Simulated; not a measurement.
# Light absorbed by a sheet of MoTeS

A sheet of MoTeS, a = 3.367 Å in the plane. Its cell was built from a single layer of MoSeS, with all Se replaced by Te. The response was computed with PBE and spin–orbit coupling, for independent particles, on a mesh of 18 × 18 × 1 k-points, with Gaussian lines of 0.08 eV full width, widened afterwards by a Gaussian of 0.20 eV. The curve is for a free sheet in a vacuum, with light falling on it at a right angle.

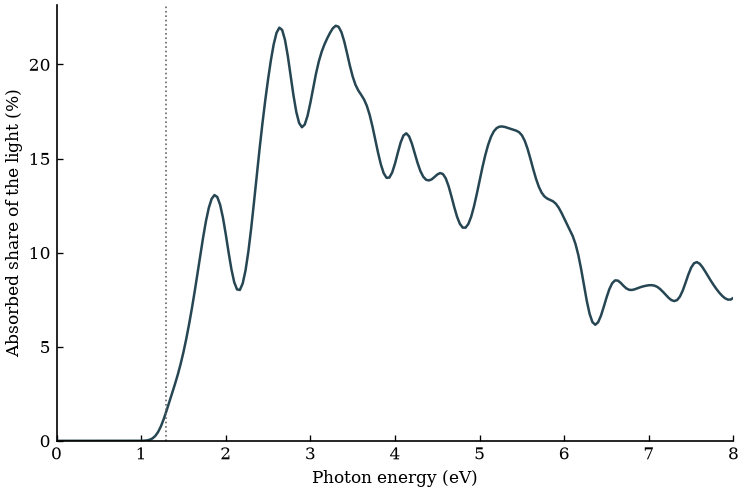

The dotted line marks the smallest vertical gap on the mesh, 1.29 eV. In the range drawn absorption is strongest at 3.3 eV, where the sheet takes up 22.1 % of the light. The first maximum lies at 1.9 eV with 13.1 %.

The attraction between electron and hole, which binds excitons especially strongly in sheets, is left out. Local fields are left out too. The smallest gap of all, 0.98 eV on the mesh, is indirect; the weak absorption that sets in there needs phonons and is missing here. PBE as a rule gives too small a gap, which the missing attraction, strong in sheets, offsets in part. Whether the sheet is stable in this form isn't tested.

The run (SCF and optical response, PBE, spin-orbit, TeMoS, 3 atoms, k-mesh 9×9×1, cutoff 420 eV, dense mesh 18×18×1) took 3.7 min on 4 threads of Intel Xeon 6975P-C (Granite Rapids), shared host.
